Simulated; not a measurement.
Phonon calculation, with input and output: HgS

System: HgS (6 atoms in the cell).
Method: DFT, LDA, PAW with the program's default frozen-core files, scalar-relativistic; harmonic phonons by finite displacements, no spin polarisation.

The structure derives from an entry of the Crystallography Open Database. It belongs to a series of runs on one base structure; here: volume scaled by 1.015, PAW files. Figures and captions count atoms from 1; the log counts them from 0 in places.

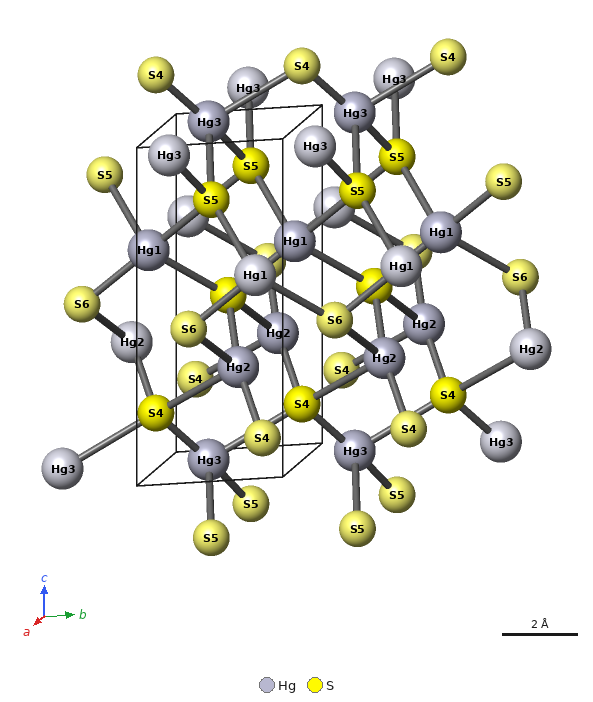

**Figure 1.** The structure as given in the input (ball-and-stick view of the cell of the calculation, repeated 1 × 2 × 1, seen slightly off an axis; neighbours outside the cell are drawn fainter; atoms are numbered from 1 in the order of the input). An atom can appear more than once, as a periodic image.

**Results in brief**

| quantity | value |
| --- | --- |
| outcome | converged |
| space group (tolerance 0.01 Å) | P3₂21 (154) |
| electrons treated | 78 |
| free energy | −43176.8744 eV |
| Fermi energy | 9.660 eV |
| gap on the k-point mesh | 1.08 eV |
| largest force (length of the vector) | 0.001 eV/Å |
| hardware | 2 threads of Arm Neoverse V1, 24 GiB of memory available, shared host |
| wall time | 47 s (CPU time 93 s) |
| peak memory | 0.45 GiB |

**Notes**

Spin–orbit coupling is left out, which matters for Hg.

**Input file**
```yaml
crystal:
  lattice:
    - [4.05614404421, 0.0, 0.0]
    - [-2.0280720221, 3.5127237837, 0.0]
    - [0.0, 0.0, 9.33014066184]
  atoms:
    - { symbol: Hg, position: [0.695635133651, 0.0, 0.666666666667] }
    - { symbol: Hg, position: [0.0, 0.695635133651, 0.333333333333] }
    - { symbol: Hg, position: [0.304364866349, 0.304364866349, 0.0] }
    - { symbol: S, position: [0.511665260231, 0.0, 0.166666666667] }
    - { symbol: S, position: [0.0, 0.511665260231, 0.833333333333] }
    - { symbol: S, position: [0.488334739769, 0.488334739769, 0.5] }
kpoints:
  mp_grid: { grid: [6, 6, 2] }
scf:
  occupations: { method: fixed }
hamiltonian:
  xc: lda
  pseudopotentials: { kind: paw }
phonons:
  supercell: [1, 1, 1]
```

Launched with:
```bash
dft run input.yaml --threads 2 --pin off --max-ram 6144MiB --backend cpu --events-out ev --progress --plain --runs-dir out
```

**Log**
```
Engine: dft, aarch64-unknown-linux-gnu
Pseudopotentials: kind: paw
Pseudopotential: Hg, paw, valence charge 20, recommended cutoff 420 eV (normal), Hg.paw
Pseudopotential: S, paw, valence charge 6, recommended cutoff 420 eV (normal), S.paw
Functional definition: SPW92
  exchange = slater_x
  correlation = pw_c
Crystal: 6 atoms, lattice volume = 132.937 Å³
Basis set: ecut = 420 eV, 2575 PW (Γ)
Bands: 47, of which v1, the nominal top of the filled ones, is band 39 counted from 1 (38 counted from 0)
Symmetry: 6 space group operations
k-points: 14 of 72 (time reversal used)
Non-local potential: Hg, projectors of the file, l = 0: 3, l = 1: 2, l = 2: 2, l = 3: 1
Non-local potential: S, projectors of the file, l = 0: 2, l = 1: 2, l = 2: 2
PAW form: soft (Blöchl's): semilocal exchange-correlation on the pseudo side does not see the compensation charge
PAW frozen core: Hg, regenerated for the run's functional, and the local potential with it (the file was generated under x = pbe(κ = 0.804, μ = 0.2195149727645171), c = pbe(β = 0.06672455060314922))
PAW frozen core: S, regenerated for the run's functional, and the local potential with it (the file was generated under x = pbe(κ = 0.804, μ = 0.2195149727645171), c = pbe(β = 0.06672455060314922))
PAW one-centre angular grid: Hg, 590 points (default); XC on 64 Gauss nodes
PAW one-centre angular grid: S, 110 points (default); XC on 64 Gauss nodes
Initial density: superposition of atomic densities (neutral atoms: chi_scale 0, normalization atom), corrected by the library's trained network
Initial wavefunctions: pseudopotential atomic-orbital guess
Functional: x = slater, c = lda
SCF iter   1: F=—  HF=-43176.887092 eV  |F-HF|=—  |Δ(HF+E_count)|=         —  Δρ=5.81e-3  dr2=4.16e-2  ethr=1.77e-3  ⟨swp⟩=5.1  Hψ=2214  notcnv=0  defer=80
preconditioner: auto → Resta (q_TF=auto, 2.496 Å⁻¹)  ε∞=6.3  [insulator: Δε(μ)=1.051 eV  Ē_g=10.300 eV  n_scr=36 (ndim 8)  ℏωp=23.7 eV  f_vac=0.013  ε∞_Penn≈6.3]
SCF iter   2: F=—  HF=-43176.878067 eV  |F-HF|=—  |Δ(HF+E_count)|=   9.02e-3  Δρ=3.09e-3  dr2=1.14e-2  ethr=5.33e-5  ⟨swp⟩=2.2  Hψ=925  notcnv=0  defer=81
SCF iter   3: F=—  HF=-43176.874446 eV  |F-HF|=—  |Δ(HF+E_count)|=   3.62e-3  Δρ=4.35e-4  dr2=2.68e-4  ethr=1.46e-5  ⟨swp⟩=2.0  Hψ=759  notcnv=0  defer=81
SCF iter   4: F=—  HF=-43176.874415 eV  |F-HF|=—  |Δ(HF+E_count)|=   3.11e-5  Δρ=1.37e-4  dr2=2.98e-5  ethr=3.44e-7  ⟨swp⟩=2.1  Hψ=985  notcnv=0  defer=73
SCF iter   5: F=—  HF=-43176.874419 eV  |F-HF|=—  |Δ(HF+E_count)|=   3.71e-6  Δρ=4.29e-5  dr2=2.74e-6  ethr=3.83e-8  ⟨swp⟩=2.0  Hψ=956  notcnv=0  defer=45
SCF iter   6: F=—  HF=-43176.874440 eV  |F-HF|=—  |Δ(HF+E_count)|=   2.13e-5  Δρ=9.54e-6  dr2=1.26e-7  ethr=3.52e-9  ⟨swp⟩=2.6  Hψ=1139  notcnv=0  defer=42
SCF iter   7: F=—  HF=-43176.874440 eV  |F-HF|=—  |Δ(HF+E_count)|=   2.69e-8  Δρ=1.79e-6  dr2=4.13e-9  ethr=1.62e-10  ⟨swp⟩=2.3  Hψ=1129  notcnv=0  defer=42
SCF iter   8: F=—  HF=-43176.874440 eV  |F-HF|=—  |Δ(HF+E_count)|=  8.00e-10  Δρ=2.93e-7  dr2=1.36e-10  ethr=5.30e-12  ⟨swp⟩=2.0  Hψ=706  notcnv=0  defer=42
SCF iter   9: F=-43176.874440 eV  HF=-43176.874440 eV  |F-HF|=7.28e-12  |Δ(HF+E_count)|=  1.46e-11  Δρ=5.67e-8  dr2=4.49e-12  ethr=1.00e-12  ⟨swp⟩=10.6  Hψ=3110  notcnv=0
SCF 1 converged in 9 iterations: F = -43176.874440 eV  dr2 = 4.49e-12
  greatest PAW one-centre occupation: 1.000 electrons in one spin orbital (limit 2), on the Hg atom at site 2 (counted from 0), in its partial waves of l = 0
Symmetry: 1 space group operations
k-points: 40 of 72 (time reversal used)
Initial density: handed on by an earlier stage of this run
Initial wavefunctions: those handed on with the density
iter 1 solved again at ethr=2.06e-7 eV; its pass at ethr=3.10e-3 eV (dr2=1.60e-4 eV) is discarded
SCF iter   1: F=—  HF=-43176.874393 eV  |F-HF|=—  |Δ(HF+E_count)|=         —  Δρ=1.09e-4  dr2=7.63e-6  ethr=2.06e-7  ⟨swp⟩=2.1  Hψ=6864  notcnv=0  defer=153
preconditioner: auto → Resta (q_TF=auto, 2.496 Å⁻¹)  ε∞=6.3  [insulator: Δε(μ)=1.076 eV  Ē_g=10.315 eV  n_scr=36 (ndim 8)  ℏωp=23.7 eV  f_vac=0.008  ε∞_Penn≈6.3]
SCF iter   2: F=—  HF=-43176.874395 eV  |F-HF|=—  |Δ(HF+E_count)|=   2.53e-6  Δρ=5.66e-5  dr2=2.14e-6  ethr=9.78e-9  ⟨swp⟩=2.0  Hψ=2602  notcnv=0  defer=128
SCF iter   3: F=—  HF=-43176.874411 eV  |F-HF|=—  |Δ(HF+E_count)|=   1.54e-5  Δρ=9.43e-6  dr2=1.18e-7  ethr=2.75e-9  ⟨swp⟩=2.2  Hψ=2696  notcnv=0  defer=128
SCF iter   4: F=—  HF=-43176.874411 eV  |F-HF|=—  |Δ(HF+E_count)|=   2.94e-8  Δρ=2.85e-6  dr2=1.37e-8  ethr=1.51e-10  ⟨swp⟩=2.5  Hψ=3022  notcnv=0  defer=128
SCF iter   5: F=—  HF=-43176.874411 eV  |F-HF|=—  |Δ(HF+E_count)|=   2.56e-9  Δρ=7.59e-7  dr2=1.33e-9  ethr=1.76e-11  ⟨swp⟩=2.2  Hψ=2739  notcnv=0  defer=128
SCF iter   6: F=—  HF=-43176.874411 eV  |F-HF|=—  |Δ(HF+E_count)|=  9.46e-11  Δρ=2.79e-7  dr2=2.32e-10  ethr=1.70e-12  ⟨swp⟩=2.0  Hψ=2677  notcnv=0  defer=128
SCF iter   7: F=-43176.874411 eV  HF=-43176.874411 eV  |F-HF|=0.00e0  |Δ(HF+E_count)|=  3.64e-11  Δρ=5.51e-8  dr2=4.86e-12  ethr=1.00e-12  ⟨swp⟩=5.0  Hψ=8196  notcnv=0
SCF 2 converged in 7 iterations: F = -43176.874411 eV  dr2 = 4.86e-12
  greatest PAW one-centre occupation: 1.000 electrons in one spin orbital (limit 2), on the Hg atom at site 0 (counted from 0), in its partial waves of l = 0
iter 1 solved again at ethr=1.47e-7 eV; its pass at ethr=3.10e-3 eV (dr2=1.15e-4 eV) is discarded
SCF iter   1: F=—  HF=-43176.874397 eV  |F-HF|=—  |Δ(HF+E_count)|=         —  Δρ=9.87e-5  dr2=3.79e-6  ethr=1.47e-7  ⟨swp⟩=2.4  Hψ=6914  notcnv=0  defer=158
preconditioner: auto → Resta (q_TF=auto, 2.496 Å⁻¹)  ε∞=6.3  [insulator: Δε(μ)=1.074 eV  Ē_g=10.314 eV  n_scr=36 (ndim 8)  ℏωp=23.7 eV  f_vac=0.008  ε∞_Penn≈6.3]
SCF iter   2: F=—  HF=-43176.874423 eV  |F-HF|=—  |Δ(HF+E_count)|=   2.55e-5  Δρ=5.03e-5  dr2=1.09e-6  ethr=4.86e-9  ⟨swp⟩=2.0  Hψ=2630  notcnv=0  defer=128
SCF iter   3: F=—  HF=-43176.874422 eV  |F-HF|=—  |Δ(HF+E_count)|=   2.74e-7  Δρ=7.64e-6  dr2=4.69e-8  ethr=1.40e-9  ⟨swp⟩=2.3  Hψ=3039  notcnv=0  defer=128
SCF iter   4: F=—  HF=-43176.874422 eV  |F-HF|=—  |Δ(HF+E_count)|=   8.67e-9  Δρ=2.53e-6  dr2=6.57e-9  ethr=6.01e-11  ⟨swp⟩=2.4  Hψ=2652  notcnv=0  defer=128
SCF iter   5: F=—  HF=-43176.874422 eV  |F-HF|=—  |Δ(HF+E_count)|=  9.75e-10  Δρ=5.16e-7  dr2=5.32e-10  ethr=8.43e-12  ⟨swp⟩=2.0  Hψ=2882  notcnv=0  defer=128
SCF iter   6: F=—  HF=-43176.874422 eV  |F-HF|=—  |Δ(HF+E_count)|=  8.73e-11  Δρ=2.08e-7  dr2=9.96e-11  ethr=1.00e-12  ⟨swp⟩=2.0  Hψ=2547  notcnv=0  defer=128
SCF iter   7: F=-43176.874422 eV  HF=-43176.874422 eV  |F-HF|=7.28e-12  |Δ(HF+E_count)|=    0.00e0  Δρ=3.62e-8  dr2=2.01e-12  ethr=1.00e-12  ⟨swp⟩=5.0  Hψ=8062  notcnv=0
SCF 3 converged in 7 iterations: F = -43176.874422 eV  dr2 = 2.01e-12
iter 1 solved again at ethr=2.74e-12 eV; its pass at ethr=3.10e-3 eV (dr2=2.13e-9 eV) is discarded
SCF iter   1: F=—  HF=-43176.874425 eV  |F-HF|=—  |Δ(HF+E_count)|=         —  Δρ=1.35e-6  dr2=3.84e-10  ethr=2.74e-12  ⟨swp⟩=3.0  Hψ=7574  notcnv=0  defer=128
preconditioner: auto → Resta (q_TF=auto, 2.496 Å⁻¹)  ε∞=6.3  [insulator: Δε(μ)=1.077 eV  Ē_g=10.314 eV  n_scr=36 (ndim 8)  ℏωp=23.7 eV  f_vac=0.008  ε∞_Penn≈6.3]
SCF iter   2: F=—  HF=-43176.874425 eV  |F-HF|=—  |Δ(HF+E_count)|=  7.28e-11  Δρ=7.02e-7  dr2=1.04e-10  ethr=1.00e-12  ⟨swp⟩=1.0  Hψ=1752  notcnv=0  defer=128
SCF iter   3: F=-43176.874425 eV  HF=-43176.874425 eV  |F-HF|=1.46e-11  |Δ(HF+E_count)|=  2.91e-11  Δρ=3.53e-8  dr2=1.58e-12  ethr=1.00e-12  ⟨swp⟩=4.1  Hψ=7995  notcnv=0
SCF 4 converged in 3 iterations: F = -43176.874425 eV  dr2 = 1.58e-12
iter 1 solved again at ethr=6.34e-9 eV; its pass at ethr=3.10e-3 eV (dr2=4.94e-6 eV) is discarded
SCF iter   1: F=—  HF=-43176.874414 eV  |F-HF|=—  |Δ(HF+E_count)|=         —  Δρ=7.35e-5  dr2=4.46e-6  ethr=6.34e-9  ⟨swp⟩=3.0  Hψ=7100  notcnv=0  defer=151
SCF iter   2: F=—  HF=-43176.874413 eV  |F-HF|=—  |Δ(HF+E_count)|=   9.88e-7  Δρ=3.79e-5  dr2=1.02e-6  ethr=5.72e-9  ⟨swp⟩=2.0  Hψ=2750  notcnv=0  defer=151
SCF iter   3: F=—  HF=-43176.874413 eV  |F-HF|=—  |Δ(HF+E_count)|=   2.34e-7  Δρ=6.16e-6  dr2=3.71e-8  ethr=1.31e-9  ⟨swp⟩=2.2  Hψ=2766  notcnv=0  defer=151
SCF iter   4: F=—  HF=-43176.874413 eV  |F-HF|=—  |Δ(HF+E_count)|=   4.07e-9  Δρ=1.44e-6  dr2=3.08e-9  ethr=4.75e-11  ⟨swp⟩=2.8  Hψ=2826  notcnv=0  defer=151
SCF iter   5: F=—  HF=-43176.874413 eV  |F-HF|=—  |Δ(HF+E_count)|=  1.67e-10  Δρ=3.43e-7  dr2=1.81e-10  ethr=3.94e-12  ⟨swp⟩=3.0  Hψ=2821  notcnv=0  defer=151
SCF iter   6: F=—  HF=-43176.874413 eV  |F-HF|=—  |Δ(HF+E_count)|=  2.91e-11  Δρ=9.18e-8  dr2=2.30e-11  ethr=1.00e-12  ⟨swp⟩=1.0  Hψ=1752  notcnv=0  defer=151
SCF iter   7: F=-43176.874413 eV  HF=-43176.874413 eV  |F-HF|=1.46e-11  |Δ(HF+E_count)|=    0.00e0  Δρ=3.07e-8  dr2=1.74e-12  ethr=1.00e-12  ⟨swp⟩=5.1  Hψ=7279  notcnv=0
SCF 5 converged in 7 iterations: F = -43176.874413 eV  dr2 = 1.74e-12
iter 1 solved again at ethr=5.65e-9 eV; its pass at ethr=3.10e-3 eV (dr2=4.40e-6 eV) is discarded
SCF iter   1: F=—  HF=-43176.874422 eV  |F-HF|=—  |Δ(HF+E_count)|=         —  Δρ=7.14e-5  dr2=4.21e-6  ethr=5.65e-9  ⟨swp⟩=3.0  Hψ=7087  notcnv=0  defer=154
preconditioner: auto → Resta (q_TF=auto, 2.496 Å⁻¹)  ε∞=6.3  [insulator: Δε(μ)=1.077 eV  Ē_g=10.315 eV  n_scr=36 (ndim 8)  ℏωp=23.7 eV  f_vac=0.008  ε∞_Penn≈6.3]
SCF iter   2: F=—  HF=-43176.874421 eV  |F-HF|=—  |Δ(HF+E_count)|=   9.36e-7  Δρ=3.78e-5  dr2=1.10e-6  ethr=5.40e-9  ⟨swp⟩=2.2  Hψ=2601  notcnv=0  defer=156
SCF iter   3: F=—  HF=-43176.874421 eV  |F-HF|=—  |Δ(HF+E_count)|=   2.67e-7  Δρ=5.79e-6  dr2=4.15e-8  ethr=1.41e-9  ⟨swp⟩=2.2  Hψ=2791  notcnv=0  defer=156
SCF iter   4: F=—  HF=-43176.874421 eV  |F-HF|=—  |Δ(HF+E_count)|=   6.74e-9  Δρ=1.47e-6  dr2=3.54e-9  ethr=5.32e-11  ⟨swp⟩=2.2  Hψ=2882  notcnv=0  defer=156
SCF iter   5: F=—  HF=-43176.874421 eV  |F-HF|=—  |Δ(HF+E_count)|=  1.96e-10  Δρ=3.89e-7  dr2=2.57e-10  ethr=4.54e-12  ⟨swp⟩=2.1  Hψ=2115  notcnv=0  defer=156
SCF iter   6: F=—  HF=-43176.874421 eV  |F-HF|=—  |Δ(HF+E_count)|=    0.00e0  Δρ=1.21e-7  dr2=3.58e-11  ethr=1.00e-12  ⟨swp⟩=1.7  Hψ=1838  notcnv=0  defer=156
SCF iter   7: F=-43176.874421 eV  HF=-43176.874421 eV  |F-HF|=0.00e0  |Δ(HF+E_count)|=  7.28e-12  Δρ=3.74e-8  dr2=2.49e-12  ethr=1.00e-12  ⟨swp⟩=5.2  Hψ=7610  notcnv=0
SCF 6 converged in 7 iterations: F = -43176.874421 eV  dr2 = 2.49e-12
  greatest PAW one-centre occupation: 1.000 electrons in one spin orbital (limit 2), on the Hg atom at site 1 (counted from 0), in its partial waves of l = 0
iter 1 solved again at ethr=1.00e-12 eV; its pass at ethr=3.10e-3 eV (dr2=4.66e-10 eV) is discarded
SCF iter   1: F=—  HF=-43176.874426 eV  |F-HF|=—  |Δ(HF+E_count)|=         —  Δρ=7.27e-7  dr2=3.23e-10  ethr=1.00e-12  ⟨swp⟩=3.0  Hψ=7464  notcnv=0  defer=128
preconditioner: auto → Resta (q_TF=auto, 2.496 Å⁻¹)  ε∞=6.3  [insulator: Δε(μ)=1.075 eV  Ē_g=10.313 eV  n_scr=36 (ndim 8)  ℏωp=23.7 eV  f_vac=0.008  ε∞_Penn≈6.3]
SCF iter   2: F=—  HF=-43176.874426 eV  |F-HF|=—  |Δ(HF+E_count)|=  6.55e-11  Δρ=3.83e-7  dr2=8.31e-11  ethr=1.00e-12  ⟨swp⟩=1.0  Hψ=1752  notcnv=0  defer=128
SCF iter   3: F=-43176.874426 eV  HF=-43176.874426 eV  |F-HF|=7.28e-12  |Δ(HF+E_count)|=    0.00e0  Δρ=4.86e-8  dr2=2.86e-12  ethr=1.00e-12  ⟨swp⟩=4.3  Hψ=7877  notcnv=0
SCF 7 converged in 3 iterations: F = -43176.874426 eV  dr2 = 2.86e-12
SCF converged after 9 iterations
Free energy (F): -43176.874440 eV
Harris-Foulkes:  -43176.874440 eV  (|F-HF|=7.28e-12)
Internal energy: -43176.874440 eV  (E = F + TS)
E sigma→0 (E₀):  -43176.874440 eV
Fermi energy:    9.660140 eV
--- Per-component energies (eV) ---
  E_band       = -1378.816325
  E_kinetic    = 2131.946806
  E_local      = -9438.640152  (includes V_loc(G=0)·N_el)
  E_nonlocal   = 330.667257
  E_hartree    = 4001.070778
  E_xc         = -944.753671
  E_vxc        = -1048.070675  (∫ρ·V_xc dr)
  E_paw        = -30670.846470  (= ΣΔE_a)
  E_vpaw       = -1356.863694  (= ΣTr[D̂ρ^β])
  E_aug_tail   = 0.002503  (compensation charges beyond the density's cutoff)
  E_ewald      = -8588.509362
  E_core_change = 2.187871  (= ΣΔE_core)
  E_smearing   = -0.000000  (= −TS)
  E_closure    = 0.000000  (closes the sum)
  Σ components = -43176.874440   (vs F -43176.874440, Δ=0.00e0)
--- Forces (eV/Å), atoms counted from 1 ---
  atom   1  Hg     0.00069523    -0.00000000    -0.00000000
  atom   2  Hg    -0.00034762     0.00060209     0.00000000
  atom   3  Hg    -0.00034762    -0.00060209    -0.00000000
  atom   4  S      0.00147533    -0.00000000    -0.00000000
  atom   5  S     -0.00073766     0.00127767    -0.00000000
  atom   6  S     -0.00073766    -0.00127767     0.00000000
  max |Σ_I F_I| component: 9.71e-17 eV/Å
--- Band table (eV; the first three rows and the last of 14) ---
  k-point 0: bands = ["-104.8560", "-104.8559", "-104.8559", "-53.2929", "-53.2929", "-53.2917", "-53.1026", "-53.1023", "-53.1023", "-53.0851", "-53.0851", "-53.0843", "-3.9261", "-2.9016", "-2.9016", "2.2242", "2.2242", "2.6346", "2.6538", "2.6538", "3.0026", "3.1708", "3.2289", "3.2289", "3.4655", "3.4655", "3.6138", "3.6138", "3.6458", "3.6641", "5.2747", "5.2747", "7.7197", "8.1451", "8.1451", "8.3179", "9.2434", "9.6419", "9.6419", "10.7362", "12.7453", "12.7453", "14.5368", "14.5368", "15.2044", "16.0851", "16.0851"]
  k-point 1: bands = ["-104.8560", "-104.8560", "-104.8559", "-53.2932", "-53.2921", "-53.2921", "-53.1025", "-53.1025", "-53.1022", "-53.0853", "-53.0846", "-53.0846", "-3.6344", "-3.6344", "-2.3917", "1.6122", "2.5201", "2.5201", "2.7490", "3.0198", "3.0198", "3.0506", "3.2139", "3.2139", "3.5058", "3.5214", "3.5214", "3.5484", "3.7044", "3.7044", "5.1062", "6.3142", "6.3142", "8.1866", "8.2656", "8.2656", "9.5798", "9.6601", "9.6601", "11.7086", "11.7086", "12.3822", "14.3766", "15.3906", "15.3906", "16.4422", "16.4422"]
  k-point 2: bands = ["-104.8560", "-104.8559", "-104.8559", "-53.2929", "-53.2929", "-53.2918", "-53.1027", "-53.1024", "-53.1024", "-53.0851", "-53.0851", "-53.0844", "-3.7662", "-2.8793", "-2.8327", "2.1539", "2.1945", "2.6439", "2.7629", "2.8952", "3.0209", "3.1758", "3.2482", "3.2657", "3.4353", "3.4723", "3.5510", "3.6353", "3.6890", "3.7296", "5.2942", "5.4351", "6.6824", "7.3789", "8.0880", "8.5081", "8.7823", "9.2418", "9.5501", "11.3344", "12.8873", "13.3564", "13.7143", "14.3255", "15.3725", "16.0011", "16.1417"]
  k-point 13: bands = ["-104.8559", "-104.8559", "-104.8559", "-53.2935", "-53.2924", "-53.2924", "-53.1030", "-53.1030", "-53.1027", "-53.0850", "-53.0850", "-53.0850", "-2.9705", "-2.9705", "-2.5676", "1.8741", "2.7526", "2.7526", "2.9534", "3.0765", "3.0765", "3.1160", "3.2846", "3.2846", "3.6385", "3.6972", "3.6972", "3.7075", "3.8353", "3.8353", "5.1067", "5.4037", "5.4037", "6.8429", "6.8429", "7.4077", "7.4077", "7.5215", "9.0556", "12.1385", "12.8695", "12.8695", "14.5221", "14.5221", "14.6238", "15.9989", "16.7580"]
--- Phonons: 6 displaced members + reference (amplitude 0.0025 Å, Σ member SCF iterations 34) ---
  symmetry images taken by strict's conditions (phonons.symmetry_images: auto; settled by no image being taken that strict refuses)
  ASR residual: 2.624e-4 → 0.000e0 eV/Å²; symmetrization residual: 8.750e-5 eV/Å²
  largest component of a force at the reference: 1.5e-3 eV/Å
  ASR residual per site (eV/Å²): 9.75e-5 8.44e-5 8.44e-5 2.62e-4 2.62e-4 2.62e-4
  Γ frequencies (cm⁻¹): 0.00 0.00 0.00 31.32 40.68 42.50 42.50 83.77 83.77 115.27 115.27 116.50 238.73 265.25 265.25 324.36 324.36 327.95
  density of states and harmonic sums: on the 18×18×7 q-mesh, interpolated from the force constants of a 1×1×1 supercell (no non-analytic term)
  largest difference from the sums on the solved wave vectors: F 4.09e-1 eV, S 5.14e-4 and C_V 1.04e-4 eV/K
  zero-point energy: 0.151351 eV/cell   skipped modes (ω ≤ 0): 403, of them read as no rigid motion or as one in doubt: 400 (1.788e0 modes/cell left out, lowest -44.88 cm⁻¹)   left out of the sums: 9.94e-2 of the cell's modes: C_V's classical limit lies that fraction below 3 k_B per atom; for a crystal, a wire or a layer, F and S can be off by more, and a phonons.interpolated_qmesh denser along its periods is the remedy for the sampling
```
